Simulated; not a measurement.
# CaMg: varying the input

Aim: change settings of a sound input for CaMg at random, sound and unsound, see how each run ends, and step back from each failure until it runs.

Computed with an electronic-structure code (DFT PBE, scalar-relativistic, plane waves, PAW for the reference; the trials change it, as their inputs show, unless a step's input says otherwise).

5 further runs of the same task are left out: 5 set aside as unsound or not needed.

**1. The structure to begin with**

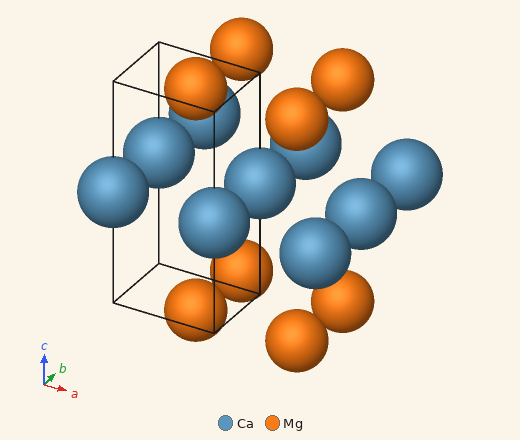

Start, viewed slightly off an axis; calcium blue, magnesium orange. 2×2×1 cells are drawn. Atoms on the faces are drawn again on the opposite ones.

Coordinates:

```cif
data_structure
_symmetry_space_group_name_H-M 'P-6m2'
_symmetry_Int_Tables_number 187
_cell_length_a 3.6681
_cell_length_b 3.6681
_cell_length_c 5.6223
_cell_angle_alpha 90.000
_cell_angle_beta 90.000
_cell_angle_gamma 120.000
_cell_volume 65.51
loop_
_atom_site_label
_atom_site_type_symbol
_atom_site_symmetry_multiplicity
_atom_site_Wyckoff_symbol
_atom_site_fract_x
_atom_site_fract_y
_atom_site_fract_z
_atom_site_occupancy
Ca1 Ca 1 b 0.00000 0.00000 0.50000 1
Mg1 Mg 1 e 0.66667 0.33333 0.00000 1
```

Source of the structure: the Materials Project (structure only). It is taken as it stands there.

**2. Reference input and run**

The input, input.yaml:

```yaml
crystal:
  lattice:
    - [3.6681185438, 0.0, 0.0]
    - [-1.8340592719, 3.176683843, 0.0]
    - [0.0, 0.0, 5.622298]
  atoms:
    - { symbol: Ca, position: [0.0, 0.0, 0.5] }
    - { symbol: Mg, position: [0.66666667, 0.33333333, 0.0] }
basis:
  ecutwfc: 420
kpoints:
  mp_grid: { grid: [6, 6, 4] }
hamiltonian:
  xc: pbe
scf:
  occupations: { method: gaussian, width: 0.1 }
output:
  forces: true
  stress: true
  eigenvalues: true
```

Launch:

```
$ dft run input.yaml --threads 1 --pin off --max-ram 1331MiB --backend cpu --events-out ev --progress --plain --runs-dir out
```

What it wrote, cut to the lines that bear on the results:

```text
Warning: RAYON_NUM_THREADS=1 ignored (pool sized by the plan → 1); use --threads N
[...]
Pseudopotentials: kind: paw
Pseudopotential: Ca, paw, valence charge 10, recommended cutoff 420 eV (normal), Ca.paw
Pseudopotential: Mg, paw, valence charge 10, recommended cutoff 420 eV (normal), Mg.paw
Functional definition: PBE
[...]
Crystal: 2 atoms, lattice volume = 65.514 Å³
Basis set: ecut = 420 eV, 1267 PW (Γ), exchange–correlation on 50×50×80 points (8 copies of the dense FFT grid, shifted against one another)
Bands: 14, of which v1, the nominal top of the filled ones, is band 10 counted from 1 (9 counted from 0)
Symmetry: 12 space group operations
Space group: P-6m2 (ITA 187), of the structure as read, at distance tolerance 4.0e-5 Å
k-points: 21 of 144 (time reversal used)
[...]
SCF iter   1: F=—  HF=-3740.518872 eV  |F-HF|=—  |Δ(HF+E_count)|=         —  Δρ=1.17e-3  dr2=1.71e-3  ethr=1.77e-3  ⟨swp⟩=7.2  Hψ=2018  notcnv=0
[...]
SCF iter   7: F=-3740.519764 eV  HF=-3740.519764 eV  |F-HF|=4.74e-9  |Δ(HF+E_count)|=   2.77e-8  Δρ=1.50e-6  dr2=6.10e-9  ethr=4.46e-10  ⟨swp⟩=2.4  Hψ=1077  notcnv=0
[...]
SCF converged after 7 iterations
Free energy (F): -3740.519764 eV
[...]
E sigma→0 (E₀):  -3740.518190 eV
Entropy (-TS):   -0.003147 eV (-1.573 meV/atom)
Fermi energy:    5.015786 eV
[...]
--- Forces (eV/Å), atoms counted from 1 ---
  atom   1  Ca    -0.00000000    -0.00000000     0.00000000
  atom   2  Mg    -0.00000000    -0.00000000     0.00000000
[...]
--- Stress (GPa, compression-positive) ---
        0.414158       0.000000       0.000000
        0.000000       0.414158       0.000000
        0.000000       0.000000      -0.800552
  P = ⅓ Tr σ = 0.0093 GPa (0.093 kbar)
--- Band table (eV; the first three rows and the last of 21) ---
  k-point 0: bands = ["-71.0967", "-37.8551", "-37.8551", "-37.8439", "-36.5895", "-17.6044", "-17.4983", "-17.4983", "-0.0856", "4.3131", "4.7201", "7.7411", "7.7411", "8.9918"]
[...]
```

It took 3.7 s on 1 thread of an x86-64 CPU, shared host; peak memory 0.31 GiB.

This run gives -1870.2591 eV/atom at zero smearing, pressure 0.01 GPa and no gap on the mesh.

Settings here are deliberately varied, not converged. Energies are extrapolated to zero smearing. Many trials also carry a cap on SCF cycles, which stays when other changes are undone.

**3. Trial 1**

The input, input.yaml:

```yaml
crystal:
  lattice:
    - [4.0936900989, 0.0, 0.0]
    - [-2.0468450494, 3.5452396208, 0.0]
    - [0.0, 0.0, 6.2745915599]
  atoms:
    - { symbol: Ca, position: [0.0, 0.0, 0.5] }
    - { symbol: Mg, position: [0.6666666667, 0.3333333333, 0.0], spin: -5.0 }
basis:
  ecutwfc: 420
kpoints:
  mp_grid: { kspacing: 0.51 }
hamiltonian:
  xc: pw92
scf:
  occupations: { method: gaussian, width: 0.1 }
  lower_state_search: "off"
output:
  forces: true
  stress: true
  eigenvalues: true
  populations: true
magnetization:
  spin_polarized: true
```

Launch:

```
$ dft run input.yaml --threads 1 --pin off --max-ram 1331MiB --backend cpu --events-out ev --progress --plain --runs-dir out
```

What it wrote, cut to the lines that bear on the results:

```text
Warning: RAYON_NUM_THREADS=1 ignored (pool sized by the plan → 1); use --threads N
[...]
Pseudopotentials: kind: paw
Pseudopotential: Ca, paw, valence charge 10, recommended cutoff 420 eV (normal), Ca.paw
Pseudopotential: Mg, paw, valence charge 10, recommended cutoff 420 eV (normal), Mg.paw
Functional definition: SPW92
[...]
Crystal: 2 atoms, lattice volume = 91.064 Å³
Basis set: ecut = 420 eV, 1785 PW (Γ)
Bands: 17, of which v1, the nominal top of the filled ones, is band 10 counted from 1 (9 counted from 0)
Symmetry: 12 space group operations
Space group: P-6m2 (ITA 187), of the structure as read, at distance tolerance 4.5e-5 Å
Magnetic group: BNS 187.209 (UNI 1439), of the structure as read, at distance tolerance 4.5e-5 Å
k-points: 8 of 32 (time reversal used)
[...]
Starting moments: Σ|m| = 5 μB on 1 of 2 sites
[...]
SCF iter   1: F=—  HF=-3664.056805 eV  |F-HF|=—  |Δ(HF+E_count)|=         —  Δρ=2.50e-1 (↑2.42e-1 ↓2.50e-1)  dr2=4.71e-1  dr2_m=5.06e1  M=-0.726 μB ∫|m|=0.758 μB  β_m=0.30  ethr=2.26e-3  ⟨swp⟩=1.0  Hψ=2105  notcnv=0
[...]
WARN: the starting moments were not kept: the SCF closed with an absolute magnetisation of 1.2e-4 μB, where they sum to 5 μB in size (1 site). That is at most 0.1 of that sum. Measured as dr2_m measures the in/out step, that magnetisation stands 5.2e-10 eV from none, at or under the [...]
Spin contamination: 0.0000 ħ² per cell (⟨S²⟩ above its minimum at these occupations)
Per-site moments (μB) at R_I (Å): [(-3.9563049875269625e-5, 1.620275864827951), (-3.092106868101156e-5, 1.620275864827951)]
Free energy (F): -3673.442680 eV
[...]
E sigma→0 (E₀):  -3673.432578 eV
Entropy (-TS):   -0.020203 eV (-10.101 meV/atom)
Fermi energy:    2.872331 eV
[...]
--- Forces (eV/Å), atoms counted from 1 ---
  atom   1  Ca     0.00000000     0.00000000     0.00000000
  atom   2  Mg    -0.00000000    -0.00000000    -0.00000000
[...]
--- Stress (GPa, compression-positive) ---
       -5.241634      -0.000000      -0.000000
       -0.000000      -5.241634       0.000000
       -0.000000       0.000000      -3.288258
  P = ⅓ Tr σ = -4.5905 GPa (-45.905 kbar)
--- Band table (eV; the first three rows and the last of 16) ---
  k-point 0 ↑: bands = ["-73.1850", "-40.6168", "-40.6168", "-40.5995", "-39.2419", "-20.4435", "-20.4163", "-20.4163", "-1.4901", "2.0334", "2.5303", "4.8994", "4.8994", "5.7343", "5.7343", "6.0197", "9.5457"]
[...]
--- Löwdin populations: 2 sites ---
  site symbol       q [e]    m [muB]
     0     Ca      9.4151    -0.0000
     1     Mg      9.6283    -0.0000
  spilling = 0.047832 (of n_electrons = 20.000000)
```

Run time: 7.8 s. Hardware: 1 thread of an x86-64 CPU, shared host; peak memory 0.31 GiB.

The run converges in 18 SCF iterations on 8 irreducible k-points: pressure -4.59 GPa, no gap on the mesh, cell moment 0.00 μB. It warns that the starting moments were lost.

**4. Trial 2**

The input, input.yaml:

```yaml
crystal:
  lattice:
    - [3.6681185438, 0.0, 0.0]
    - [-1.8340592719, 3.176683843, 0.0]
    - [0.0, 0.0, 5.622298]
  atoms:
    - { symbol: Ca, position: [0.0, 0.0, 0.5] }
    - { symbol: mg, position: [0.666667, 0.333333, 0.0] }
basis:
  ecutwfc: "19 Ry"
  precision: f64
kpoints:
  mp_grid: { grid: [6, 6, 4] }
hamiltonian:
  xc: pbe
scf:
  occupations: { method: tetrahedron }
  max_iter: 8
  convergence: { dr2_threshold: "1e-20 eV" }
output:
  forces: true
  stress: true
  eigenvalues: true
  dos: { method: smearing }
```

Launch:

```
$ dft run input.yaml --threads 1 --pin off --max-ram 1331MiB --backend cpu --events-out ev --progress --plain --runs-dir out
```

What it wrote:

```text
Error: YAML parse error: error: line 8 column 17: `mg` is not an element symbol (H … Og, case-exact)
  --> <input>:8:17
   |
 6 |   atoms:
 7 |     - { symbol: Ca, position: [0.0, 0.0, 0.5] }
 8 |     - { symbol: mg, position: [0.666667, 0.333333, 0.0] }
   |                 ^ `mg` is not an element symbol (H … Og, case-exact)
 9 | basis:
10 |   ecutwfc: "19 Ry"
   |
```

It took 0.05 s on 1 thread, shared host; peak memory 0.05 GiB.

The program refuses the input.

**5. Trial 2, with the structure set back**

Edit input.yaml of step 4 so:

```diff
@@ -7,3 +7,3 @@
     - { symbol: Ca, position: [0.0, 0.0, 0.5] }
-    - { symbol: mg, position: [0.666667, 0.333333, 0.0] }
+    - { symbol: Mg, position: [0.6666666667, 0.3333333333, 0.0] }
 basis:
```

Launch:

```
$ dft run input.yaml --threads 1 --pin off --max-ram 1331MiB --backend cpu --events-out ev --progress --plain --runs-dir out
```

What it wrote:

```text
Warning: output.forces, output.stress, relax.cell or npt_langevin: where a Kohn–Sham band that disperses or a degenerate level is filled in part under the method tetrahedron, the forces or the stress that this run publishes need not agree with its energy (scf.occupations.method in the input reference, under Limitations); prefer a smearing scheme for the forces or the stress
Warning: basis.ecutwfc = 258.508169336886 eV is below the records' recommended 420 eV, and the density's cutoff is lower with it unless basis.ecutrho_ratio is high enough to keep the records' density cutoff: compare with a run at a higher cutoff
Warning: RAYON_NUM_THREADS=1 ignored (pool sized by the plan → 1); use --threads N
Engine: dft, x86_64-unknown-linux-gnu
Pseudopotentials: kind: paw
Pseudopotential: Ca, paw, valence charge 10, recommended cutoff 420 eV (normal), Ca.paw
Pseudopotential: Mg, paw, valence charge 10, recommended cutoff 420 eV (normal), Mg.paw
Functional definition: PBE
  parameter kappa = 0.804
  parameter beta = 0.06672455060314922
  exchange = pbe_x(kappa = kappa, mu = beta*pi^2/3)
  correlation = pbe_c(beta = beta)
Crystal: 2 atoms, lattice volume = 65.514 Å³
Basis set: ecut = 258.508169336886 eV, 627 PW (Γ), exchange–correlation on 40×40×60 points (8 copies of the dense FFT grid, shifted against one another)
Bands: 14, of which v1, the nominal top of the filled ones, is band 10 counted from 1 (9 counted from 0)
Symmetry: 12 space group operations
Space group: P-6m2 (ITA 187), of the structure as read, at distance tolerance 4.0e-5 Å
k-points: 21 of 144 (time reversal used)
Non-local potential: Ca, projectors of the file, l = 0: 3, l = 1: 2, l = 2: 2
Non-local potential: Mg, projectors of the file, l = 0: 3, l = 1: 2, l = 2: 1
PAW form: soft (Blöchl's): semilocal exchange-correlation on the pseudo side does not see the compensation charge
PAW one-centre angular grid: Ca, 110 points (default); XC on 64 Gauss nodes
PAW one-centre angular grid: Mg, 110 points (default); XC on 64 Gauss nodes
Initial density: superposition of atomic densities (neutral atoms: chi_scale 0, normalization atom), corrected by the library's trained network
Initial wavefunctions: pseudopotential atomic-orbital guess
Functional: x = pbe(κ = 0.804, μ = 0.2195149727645171), c = pbe(β = 0.06672455060314922)
SCF iter   1: F=—  HF=-3740.256482 eV  |F-HF|=—  |Δ(HF+E_count)|=         —  Δρ=4.82e-3  dr2=8.49e-3  ethr=1.77e-3  ⟨swp⟩=7.6  Hψ=2109  notcnv=0
preconditioner: auto → Kerker (q_TF=auto, 2.239 Å⁻¹)  [metal: no gap  n_scr=10 (ndim 8)  ℏωp=9.2 eV  f_vac=0.000]
SCF iter   2: F=—  HF=-3740.255775 eV  |F-HF|=—  |Δ(HF+E_count)|=   7.07e-4  Δρ=2.25e-3  dr2=1.39e-3  ethr=4.25e-5  ⟨swp⟩=3.0  Hψ=715  notcnv=0
SCF iter   3: F=—  HF=-3740.255846 eV  |F-HF|=—  |Δ(HF+E_count)|=   7.10e-5  Δρ=7.09e-4  dr2=3.21e-4  ethr=6.97e-6  ⟨swp⟩=3.0  Hψ=535  notcnv=0
SCF iter   4: F=—  HF=-3740.255888 eV  |F-HF|=—  |Δ(HF+E_count)|=   4.26e-5  Δρ=1.99e-4  dr2=5.00e-5  ethr=1.60e-6  ⟨swp⟩=2.0  Hψ=361  notcnv=0
SCF iter   5: F=—  HF=-3740.255814 eV  |F-HF|=—  |Δ(HF+E_count)|=   7.45e-5  Δρ=5.77e-5  dr2=2.20e-6  ethr=2.50e-7  ⟨swp⟩=2.0  Hψ=361  notcnv=0
SCF iter   6: F=—  HF=-3740.255814 eV  |F-HF|=—  |Δ(HF+E_count)|=   1.69e-7  Δρ=1.20e-5  dr2=9.68e-8  ethr=1.10e-8  ⟨swp⟩=1.0  Hψ=945  notcnv=0
SCF iter   7: F=—  HF=-3740.255814 eV  |F-HF|=—  |Δ(HF+E_count)|=   8.56e-9  Δρ=2.06e-6  dr2=3.05e-9  ethr=4.84e-10  ⟨swp⟩=1.0  Hψ=946  notcnv=0
SCF iter   8: F=—  HF=-3740.255814 eV  |F-HF|=—  |Δ(HF+E_count)|=   2.00e-8  Δρ=5.68e-7  dr2=1.84e-10  ethr=1.52e-11  ⟨swp⟩=1.0  Hψ=882  notcnv=0
Error: did not converge after 8 iterations: dr2 = 1.84e-10 (threshold 1.00e-20), under the density mixer `msr1`, which `scf.mixing.algorithm: auto` chose by the deck's other keys (type `scf.mixing.algorithm: msr1` to keep it); raise `scf.max_iter`, which need not help a stalled SCF, or adjust the mixing (`scf.mixing`) or, under a smearing, its width (`scf.occupations.width`, in either direction: another width is another result); this SCF holds its density and magnetisation to the symmetry operations that it keeps, and cannot end on a state that breaks one of them: if the state sought breaks one, re-run with `crystal.symmetry.detect: false`, without `crystal.symmetry.time_reversal: true`, on a non-collinear deck whose state breaks time reversal, with `crystal.symmetry.time_reversal: false` beside it (there exact exchange or a DFT+U term alone can polarise the run; a magnetic state wants starting moments), where the deck allows it (that run may end on another state, and need not converge either); this run sums exchange and correlation on more points than the dense box has (`basis.xc_grid`), where a deck that converges on the dense box may not converge: try another level (where the key is left out runs that use forces, runs that use the stress, dielectric runs by a finite field, finite-displacement phonons, runs of phonons.displacement_patterns under a GGA or a meta-GGA, phonons by method: dfpt, dielectric runs by the response, runs on support functions, runs on PAW files under a meta-GGA or a hybrid on one, runs at kind: all_electron or under a hybrid on a GGA, runs under a text's formulas of a gradient, and runs on PAW files that evaluate rPW86 or Becke's exchange or LYP's correlation can take a finer level, which can go by the root key accuracy; a number is taken as typed), or, where it is served, `1`, the dense box, on which forces and the stress change with where the atoms sit on the grid; a lower level also moves a field's Born charges, by the response (dielectric, § Limitations, in the input reference) or by a finite field; under a meta-GGA, try another mixer (`scf.mixing.algorithm: anderson` or `broyden`); mind that the stability of the state on which such a run converges can go unchecked at the default of `scf.lower_state_search`; see `basis.xc_grid`, Limitations — the other mixer that `auto` picks from is left to try (`scf.mixing.algorithm: broyden`); it can need more iterations, either can converge an SCF that the other leaves open, and the two can end on different states; the input reference at `scf.mixing.algorithm` says more, and from which start to try it
```

Run time: 2.2 s. Hardware: 1 thread of an x86-64 CPU, shared host; peak memory 0.25 GiB.

The run stops unconverged after 8 SCF iterations.

**6. Trial 2, with the SCF limits set back**

Edit input.yaml of step 5 so:

```diff
@@ -17,4 +17,3 @@
   occupations: { method: tetrahedron }
-  max_iter: 8
-  convergence: { dr2_threshold: "1e-20 eV" }
+  max_iter: 81
 output:
```

Launch:

```
$ dft run input.yaml --threads 1 --pin off --max-ram 1331MiB --backend cpu --events-out ev --progress --plain --runs-dir out
```

What it wrote, cut to the lines that bear on the results:

```text
Warning: output.forces, output.stress, relax.cell or npt_langevin: where a Kohn–Sham band that disperses or a degenerate level is filled in part under the method tetrahedron, the forces or the stress that this run publishes need not agree with its energy (scf.occupations.method in the [...]
Warning: basis.ecutwfc = 258.508169336886 eV is below the records' recommended 420 eV, and the density's cutoff is lower with it unless basis.ecutrho_ratio is high enough to keep the records' density cutoff: compare with a run at a higher cutoff
Warning: RAYON_NUM_THREADS=1 ignored (pool sized by the plan → 1); use --threads N
[...]
Pseudopotentials: kind: paw
Pseudopotential: Ca, paw, valence charge 10, recommended cutoff 420 eV (normal), Ca.paw
Pseudopotential: Mg, paw, valence charge 10, recommended cutoff 420 eV (normal), Mg.paw
Functional definition: PBE
[...]
Crystal: 2 atoms, lattice volume = 65.514 Å³
Basis set: ecut = 258.508169336886 eV, 627 PW (Γ), exchange–correlation on 40×40×60 points (8 copies of the dense FFT grid, shifted against one another)
Bands: 14, of which v1, the nominal top of the filled ones, is band 10 counted from 1 (9 counted from 0)
[...]
SCF iter   1: F=—  HF=-3740.256482 eV  |F-HF|=—  |Δ(HF+E_count)|=         —  Δρ=4.82e-3  dr2=8.49e-3  ethr=1.77e-3  ⟨swp⟩=7.6  Hψ=2109  notcnv=0
[...]
SCF iter   6: F=-3740.255814 eV  HF=-3740.255814 eV  |F-HF|=3.46e-8  |Δ(HF+E_count)|=   1.70e-7  Δρ=1.20e-5  dr2=9.73e-8  ethr=5.00e-10  ⟨swp⟩=3.0  Hψ=1353  notcnv=0
[...]
SCF converged after 6 iterations
Stability not checked: this state was not tested for a lower state beside it, because cold or Methfessel-Paxton smearing, or corrected tetrahedra, fill the levels in a way that the test cannot read (fill_not_monotonic; see scf.lower_state_search)
Free energy (F): -3740.255814 eV
[...]
E sigma→0 (E₀):  -3740.255814 eV
Entropy (-TS):   -0.002054 eV (-1.027 meV/atom)
Fermi energy:    5.018332 eV
[...]
--- Forces (eV/Å), atoms counted from 1 ---
  atom   1  Ca    -0.00000000    -0.00000000     0.00000000
  atom   2  Mg    -0.00000000    -0.00000000     0.00000000
[...]
--- Stress (GPa, compression-positive) ---
        0.351693      -0.000000       0.000000
        0.000000       0.351693       0.000000
        0.000000       0.000000      -0.898989
  P = ⅓ Tr σ = -0.0652 GPa (-0.652 kbar)
--- Band table (eV; the first three rows and the last of 21) ---
  k-point 0: bands = ["-71.2304", "-37.9886", "-37.9886", "-37.9717", "-36.6625", "-17.6458", "-17.5507", "-17.5507", "-0.0828", "4.3214", "4.7214", "7.7767", "7.7767", "9.0511"]
[...]
```

Run time: 2.2 s. Hardware: 1 thread of an x86-64 CPU, shared host; peak memory 0.27 GiB.

The run converges in 6 SCF iterations on 21 irreducible k-points: energy 131 meV per atom above the reference, pressure -0.07 GPa, no gap on the mesh. It warns that the cutoff lies under the recommended one; that forces and stress under tetrahedra may miss the energy's slope.

(Continued in part 2 of 2.)
